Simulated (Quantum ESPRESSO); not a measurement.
# The crystal structure of Nb₃Au

Nb₃Au (space group Pm3̄n, No. 223); a = 5.123 Å. This is the relaxed structure, by PBEsol with D3(BJ) dispersion in Quantum ESPRESSO.

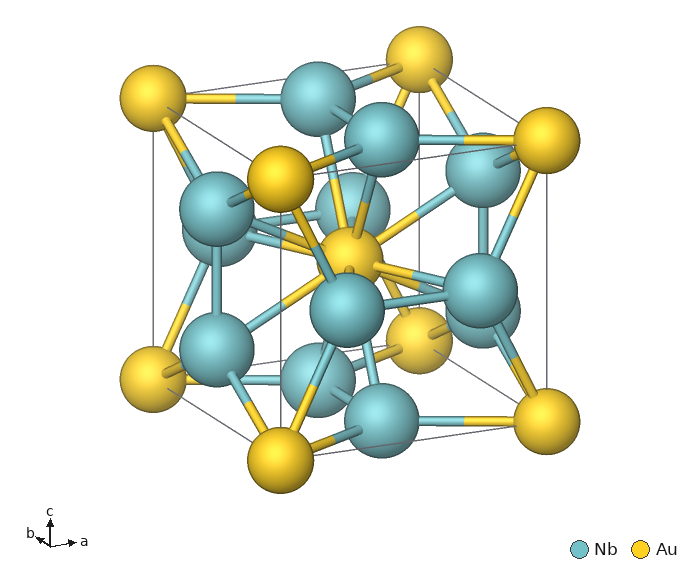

Thin lines mark the conventional cell.

Each Nb has two Nb neighbours, 2.56 Å away, in a straight line. Each Au has twelve Nb neighbours, 2.86 Å away, at the corners of a distorted icosahedron.

The conventional cell holds 2 formula units in 134.5 Å³, which makes a density of 11.75 g/cm³.

The run (Quantum ESPRESSO's pw.x, cell relaxation, PBEsol+D3(BJ), Nb3Au, 8 atoms, k-mesh 6×6×6, cutoff 612.3 eV) took 2 min on 8 MPI ranks of Arm Neoverse V2, shared host.

[This study's Quantum ESPRESSO runs used version 7.5.]
